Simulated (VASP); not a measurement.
## Dielectric function of SrCl2

What does the band structure of SrCl2 give for its optical response? The cell is of the fluorite type, one of the forms listed for this formula. The start is a cell from a database of measured crystal structures.

Program: VASP 6.6.1. Level of theory: PBE; plane waves and PAW (Sr_sv, Cl), in the first sound run; inputs show where later runs differ. Results are calculated unless marked as measured.

### Step 1. The starting structure

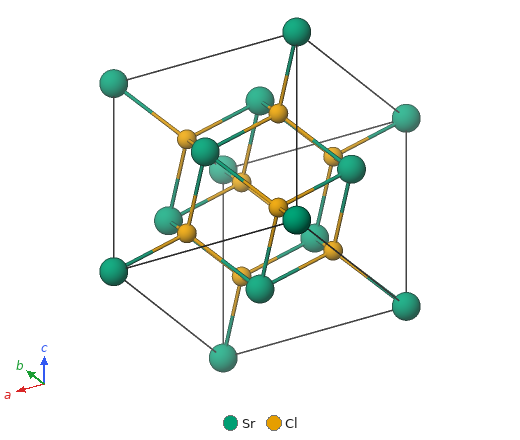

The cell as given, from a free direction (strontium teal, chlorine orange). This picture shows the conventional cell, with its axes. Some periodic images of atoms are drawn too.

Coordinates:

```cif
data_structure
_symmetry_space_group_name_H-M 'P 1'
_symmetry_Int_Tables_number 1
_cell_length_a 4.9333
_cell_length_b 4.9333
_cell_length_c 4.9333
_cell_angle_alpha 60.000
_cell_angle_beta 60.000
_cell_angle_gamma 60.000
_cell_volume 84.90
loop_
_atom_site_label
_atom_site_type_symbol
_atom_site_fract_x
_atom_site_fract_y
_atom_site_fract_z
_atom_site_occupancy
Sr1 Sr 0.00000 0.00000 0.00000 1
Cl2 Cl 0.75000 0.75000 0.75000 1
Cl3 Cl 0.25000 0.25000 0.25000 1
```

### Step 2. Ground state

The ground state comes first.

Input file INCAR:

```
SYSTEM = SrCl2
PREC = Accurate
ENCUT = 400
EDIFF = 1E-07
NELM = 100
ISMEAR = 0
SIGMA = 0.05
LREAL = .FALSE.
ALGO = Normal
GGA = PE
NBANDS = 18
LORBIT = 11
LWAVE = .FALSE.
LCHARG = .FALSE.
KPAR = 4
```

Input file POSCAR:

```
SrCl2
1.0
    0.0000000000      3.4883500000      3.4883500000
    3.4883500000      0.0000000000      3.4883500000
    3.4883500000      3.4883500000      0.0000000000
Sr Cl
1 2
Direct
    0.0000000000      0.0000000000      0.0000000000
    0.7500000000      0.7500000000      0.7500000000
    0.2500000000      0.2500000000      0.2500000000
```

Input file KPOINTS:

```
Automatic mesh
0
Gamma
6 6 6
0 0 0
```

PAW data sets: Sr_sv and Cl (PBE family, release 64).

The run is started by

```bash
> mpirun -np 4 vasp_std
```

Log:

```text
[banner, memory and clock lines left out]
running    4 mpi-ranks, on    1 nodes
 distrk:  each k-point on    1 cores,    4 groups
 distr:  one band on    1 cores,    1 groups

 POSCAR found type information on POSCAR SrCl
 POSCAR found :  2 types and       3 ions
 LDA part: xc-table for (Slater+PW92), standard interpolation
 POSCAR, INCAR and KPOINTS ok, starting setup
 FFT: planning ... GRIDC
 FFT: planning ... GRID_SOFT
 FFT: planning ... GRID
 WAVECAR not read
 entering main loop
       N       E                     dE             d eps       ncg     rms          rms(c)
DAV:   1     0.124674723062E+03    0.12467E+03   -0.99699E+03   576   0.975E+02
DAV:   2    -0.537643511154E+01   -0.13005E+03   -0.12695E+03   750   0.210E+02
DAV:   3    -0.128768871339E+02   -0.75005E+01   -0.74826E+01   802   0.518E+01
DAV:   4    -0.130546273622E+02   -0.17774E+00   -0.17759E+00   940   0.689E+00
DAV:   5    -0.130582350671E+02   -0.36077E-02   -0.36066E-02   838   0.749E-01    0.130E+01
DAV:   6    -0.127626221349E+02    0.29561E+00   -0.65407E-01   688   0.451E+00    0.838E+00
DAV:   7    -0.127716976602E+02   -0.90755E-02   -0.38557E-01   814   0.371E+00    0.206E+00
DAV:   8    -0.127770995684E+02   -0.54019E-02   -0.57699E-02   698   0.131E+00    0.359E-01
DAV:   9    -0.127784361459E+02   -0.13366E-02   -0.23012E-03   824   0.284E-01    0.129E-01
DAV:  10    -0.127796712647E+02   -0.12351E-02   -0.95229E-04   642   0.180E-01    0.360E-02
DAV:  11    -0.127797774477E+02   -0.10618E-03   -0.89070E-05   774   0.517E-02    0.414E-02
DAV:  12    -0.127797921654E+02   -0.14718E-04   -0.17352E-05   646   0.213E-02    0.390E-03
DAV:  13    -0.127797943148E+02   -0.21494E-05   -0.31133E-06   768   0.944E-03    0.421E-03
DAV:  14    -0.127797941642E+02    0.15061E-06   -0.58540E-07   640   0.452E-03    0.200E-03
DAV:  15    -0.127797942230E+02   -0.58757E-07   -0.14729E-08   730   0.881E-04
   1 F= -.12779794E+02 E0= -.12779794E+02  d E =-.190899E-22
```

Run time: 3.6 s. Hardware: 4 MPI ranks of Intel Xeon 6975P-C (Granite Rapids), shared host; peak memory 0.68 GiB.

The logs omit lines about the potential files and the build; timing stands in the text.

From OUTCAR (step 2):

```text
ion  position               nearest neighbor table
   1  0.000  0.000  0.000-   2 3.02   2 3.02   2 3.02   2 3.02   3 3.02   3 3.02   3 3.02   3 3.02

  LATTYP: Found a face centered cubic cell.
 ALAT       =     6.9767000000

 Subroutine GETGRP returns: Found 48 space group operations
 (whereof 48 operations were pure point group operations)

The static configuration has the point symmetry O_h .

 Found     16 irreducible k-points:

   k-points           NKPTS =     16   k-points in BZ     NKDIM =     16   number of bands    NBANDS=     18

   dimension x,y,z NGX =    32 NGY =   32 NGZ =   32
   dimension x,y,z NGXF=    64 NGYF=   64 NGZF=   64

   ENCUT  =  400.0 eV  29.40 Ry    5.42 a.u.   8.04  8.04  8.04*2*pi/ulx,y,z

   NELECT =      24.0000    total number of electrons

 k-points in reciprocal lattice and weights: Automatic mesh
   0.00000000  0.00000000  0.00000000       0.005
   0.16666667  0.00000000  0.00000000       0.037
   0.33333333  0.00000000  0.00000000       0.037
   0.50000000  0.00000000  0.00000000       0.019
   0.16666667  0.16666667  0.00000000       0.028
   0.33333333  0.16666667  0.00000000       0.111
   0.50000000  0.16666667  0.00000000       0.111
  -0.33333333  0.16666667  0.00000000       0.111
  -0.16666667  0.16666667  0.00000000       0.056
[...]
-0.33333333  0.33333333  0.16666667       0.111
  -0.33333333  0.50000000  0.16666667       0.056

 average (electrostatic) potential at core
       1 -38.7493       2 -93.1264       3 -93.1264

 E-fermi :   0.4872

 k-point     1 :       0.0000    0.0000    0.0000
  band No.  band energies     occupation
    ...
      8      -1.9723      2.00000
      9      -1.9723      2.00000
     10      -0.1834      2.00000
     11      -0.1834      2.00000
     12      -0.1834      2.00000
     13       5.4885      0.00000
     14       6.2495      0.00000
     15       6.2495      0.00000
     16       9.1879      0.00000
     17       9.1879      0.00000
    ...

 k-point     2 :       0.1667    0.0000    0.0000
  band No.  band energies     occupation
    ...
      8      -1.8711      2.00000
      9      -1.7869      2.00000
     10      -0.4940      2.00000
     11      -0.3325      2.00000
     12      -0.3325      2.00000
     13       6.0799      0.00000
     14       6.4566      0.00000
     15       6.4566      0.00000
     16       8.1758      0.00000
     17       8.9002      0.00000
    ...

 k-point     3 :       0.3333    0.0000    0.0000
  band No.  band energies     occupation
    ...
      8      -1.6154      2.00000
      9      -1.4344      2.00000
     10      -1.0131      2.00000
     11      -0.6625      2.00000
     12      -0.6625      2.00000
     13       6.7754      0.00000
     14       6.7754      0.00000
     15       6.9866      0.00000
     16       8.1634      0.00000
     17       8.7383      0.00000
    ...

  Total        0.5607975      0.5607975      0.5607975      0.0000000      0.0000000      0.0000000
  in kB       10.5834317     10.5834317     10.5834317      0.0000000      0.0000000      0.0000000
  external PRESSURE =      10.5834317 kB  Pullay stress =       0.0000000 kB

  energy-cutoff  :      400.00
  volume of cell :       84.90
      direct lattice vectors                 reciprocal lattice vectors
     0.000000000  3.488350000  3.488350000    -0.143334241  0.143334241  0.143334241
     3.488350000  0.000000000  3.488350000     0.143334241 -0.143334241  0.143334241
     3.488350000  3.488350000  0.000000000     0.143334241  0.143334241 -0.143334241

 POSITION                                       TOTAL-FORCE (eV/Angst)
 -----------------------------------------------------------------------------------
      0.00000      0.00000      0.00000        -0.000000      0.000000      0.000000
      5.23252      5.23252      5.23252        -0.000000     -0.000000      0.000000
      1.74418      1.74418      1.74418         0.000000      0.000000     -0.000000
 -----------------------------------------------------------------------------------
    total drift:                                0.000000     -0.000000      0.000000

  FREE ENERGIE OF THE ION-ELECTRON SYSTEM (eV)
  ---------------------------------------------------
  free  energy   TOTEN  =       -12.7797942230 eV

  energy  without entropy=      -12.7797942230  energy(sigma->0) =      -12.77979422

 total charge
# of ion       s       p       d       tot
------------------------------------------
    1        1.997   5.768   0.153   7.917
    2        1.592   3.583   0.000   5.175
    3        1.592   3.583   0.000   5.175
--------------------------------------------------
tot          5.181  12.933   0.153  18.267

[... 3 further parts left out ...]
```

The gap is read on the k-mesh alone, so it is an upper bound where the band edges lie off the mesh.

Numbers from this step:

* free energy (TOTEN): -12.78 eV
* Fermi energy: 0.4872 eV
* pressure: 1.058 GPa
* gap on the k-mesh: 5.335 eV
* least direct gap on the k-mesh: 5.504 eV

The cell has a gap of 5.33 eV on this mesh. Spin-orbit coupling is left out, which can shift or reorder these edges.

### Step 3. Spectrum

LOPTICS sums the direct transitions; the mesh is finer and NBANDS larger than for the ground state.

INCAR: that of step 2 with these lines changed.

```diff
@@ -10,4 +10,3 @@
 GGA = PE
-NBANDS = 18
-LORBIT = 11
+NBANDS = 52
 LWAVE = .FALSE.
@@ -15 +14,4 @@
 KPAR = 4
+LOPTICS = .TRUE.
+NEDOS = 2000
+CSHIFT = 0.15
```

POSCAR is that of step 2.

Input file KPOINTS:

```
Automatic mesh
0
Gamma
8 8 8
0 0 0
```

The run is started by

```bash
> mpirun -np 4 vasp_std
```

Log:

```text
[... set-up lines as in an earlier step ...]
 entering main loop
       N       E                     dE             d eps       ncg     rms          rms(c)
DAV:   1     0.112071960070E+03    0.11207E+03   -0.80237E+03  3016   0.337E+02
DAV:   2    -0.796261707308E+01   -0.12003E+03   -0.11426E+03  3712   0.109E+02
DAV:   3    -0.129525497173E+02   -0.49899E+01   -0.49289E+01  3812   0.194E+01
DAV:   4    -0.130573260663E+02   -0.10478E+00   -0.10464E+00  3968   0.236E+00
DAV:   5    -0.130582674373E+02   -0.94137E-03   -0.94133E-03  3556   0.197E-01    0.130E+01
DAV:   6    -0.127635173666E+02    0.29475E+00   -0.19247E-01  3524   0.156E+00    0.825E+00
DAV:   7    -0.127724218158E+02   -0.89044E-02   -0.16677E-01  3984   0.129E+00    0.208E+00
DAV:   8    -0.127775617248E+02   -0.51399E-02   -0.19178E-02  3464   0.403E-01    0.290E-01
DAV:   9    -0.127785831994E+02   -0.10215E-02   -0.10234E-03  3604   0.943E-02    0.112E-01
DAV:  10    -0.127796811582E+02   -0.10980E-02   -0.43261E-04  3344   0.529E-02    0.305E-02
DAV:  11    -0.127797980409E+02   -0.11688E-03   -0.46228E-05  3516   0.186E-02    0.271E-02
DAV:  12    -0.127798128197E+02   -0.14779E-04   -0.60926E-06  3416   0.746E-03    0.752E-03
DAV:  13    -0.127798148727E+02   -0.20531E-05   -0.14329E-06  3440   0.304E-03    0.130E-03
DAV:  14    -0.127798150400E+02   -0.16727E-06   -0.77135E-08  3436   0.788E-04    0.163E-03
DAV:  15    -0.127798150533E+02   -0.13331E-07   -0.79500E-09  3172   0.261E-04
   1 F= -.12779815E+02 E0= -.12779815E+02  d E =-.273249E-11
 optical routines
 imaginary and real dielectric function
 recalculating local potential from charge density
 direction            1
 direction            2
 direction            3
```

Run time: 10 s. Hardware: 4 MPI ranks; peak memory 1 GiB; 39 s of CPU time.

Parts of OUTCAR (step 3):

```text
The static configuration has the point symmetry O_h .

 Found     29 irreducible k-points:

   k-points           NKPTS =     29   k-points in BZ     NKDIM =     29   number of bands    NBANDS=     52

   NELECT =      24.0000    total number of electrons

 E-fermi :   0.3654

 k-point     2 :       0.1250    0.0000    0.0000
  band No.  band energies     occupation
    ...
      8      -1.9144      2.00000
      9      -1.8634      2.00000
     10      -0.3704      2.00000
     11      -0.2703      2.00000
     12      -0.2703      2.00000
     13       5.8408      0.00000
     14       6.3737      0.00000
     15       6.3737      0.00000
     16       8.4139      0.00000
     17       8.9794      0.00000
    ...

 k-point     3 :       0.2500    0.0000    0.0000
  band No.  band energies     occupation
    ...
      8      -1.7556      2.00000
      9      -1.6055      2.00000
     10      -0.7688      2.00000
     11      -0.4884      2.00000
     12      -0.4884      2.00000
     13       6.5999      0.00000
     14       6.6355      0.00000
     15       6.6355      0.00000
     16       7.9438      0.00000
     17       8.7819      0.00000
    ...

  Total        0.5601205      0.5601205      0.5601205      0.0000000      0.0000000      0.0000000
  in kB       10.5706554     10.5706554     10.5706554      0.0000000      0.0000000      0.0000000
  external PRESSURE =      10.5706554 kB  Pullay stress =       0.0000000 kB

 POSITION                                       TOTAL-FORCE (eV/Angst)
 -----------------------------------------------------------------------------------
      0.00000      0.00000      0.00000        -0.000000     -0.000000     -0.000000
      5.23252      5.23252      5.23252         0.000000     -0.000000      0.000000
      1.74418      1.74418      1.74418        -0.000000      0.000000     -0.000000
 -----------------------------------------------------------------------------------
    total drift:                                0.000000     -0.000000      0.000000

  FREE ENERGIE OF THE ION-ELECTRON SYSTEM (eV)
  ---------------------------------------------------
  free  energy   TOTEN  =       -12.7798150533 eV

  energy  without entropy=      -12.7798150533  energy(sigma->0) =      -12.77981505

 plasma frequency squared (from intraband transitions) (eV^2)
  --------------------------------------------------------------------------------------
       0.000       0.000      -0.000
       0.000       0.000       0.000
      -0.000       0.000       0.000

[... 7 parts as in an earlier step ...]

[... 5 further parts left out ...]
```

These are independent-particle spectra without excitons or local fields, and fine structure depends on the mesh and on CSHIFT.

This step gave:

```yaml
fermi_energy: 0.3654 eV
pressure: 1.057 GPa
```

The imaginary dielectric function, xx has structure finer than the step of the table below, so its rows give means over 2 eV, whole bins alone (the curve runs from 0 to 25.0 eV). Peaks (eV: height): 7.6: 7.21, 9.5: 4.10, 22.1: 2.12.

Absorption under the direct gap is the tail of the CSHIFT broadening, and fine structure depends on the mesh. The imaginary dielectric function, xx by photon energy; means over each step:

```csv
photon energy (eV),"imaginary dielectric function, xx"
2,0.0182
4,0.0619
6,1.02
8,5.12
10,2.84
12,2.27
14,1.89
16,1.20
18,0.621
20,0.551
22,1.77
```

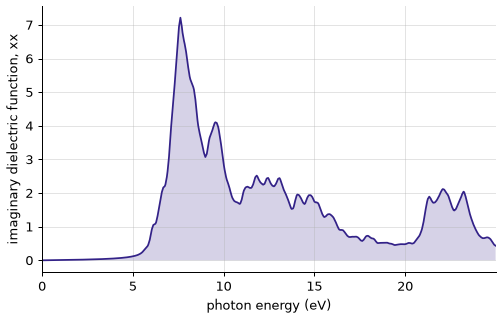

Imaginary dielectric function, xx against photon energy.

The real dielectric function, xx by photon energy:

| photon energy (eV) | real dielectric function, xx |
| --- | --- |
| 0.0 | 3.22 |
| 2.5 | 3.40 |
| 5.0 | 4.31 |
| 7.5 | 5.59 |
| 10.0 | -0.255 |
| 12.5 | 0.624 |
| 15.0 | 0.0417 |
| 17.5 | 0.315 |
| 20.0 | 1.04 |
| 22.5 | 0.111 |

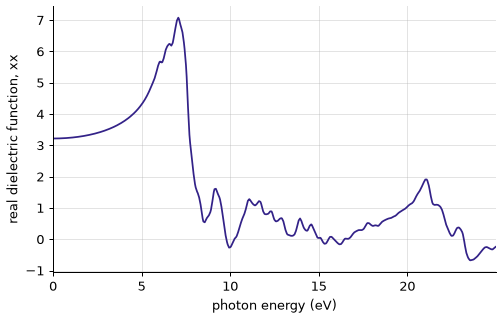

Real dielectric function, xx, plotted against photon energy.

(Part 1 of 3 ends here.)

[Lines on the potential files, build, host, timing and source positions are cut from VASP's logs without a mark.]

[Logs are printed without paths, hosts, clocks, repeated set-up lines and the standing remarks that a program may print on its own settings, such as how far it seeks lower states.]

[Hosts, paths, dates, database ids (printed as entryN), source tags and the programs' standing remarks are cut or masked in the printed files.]
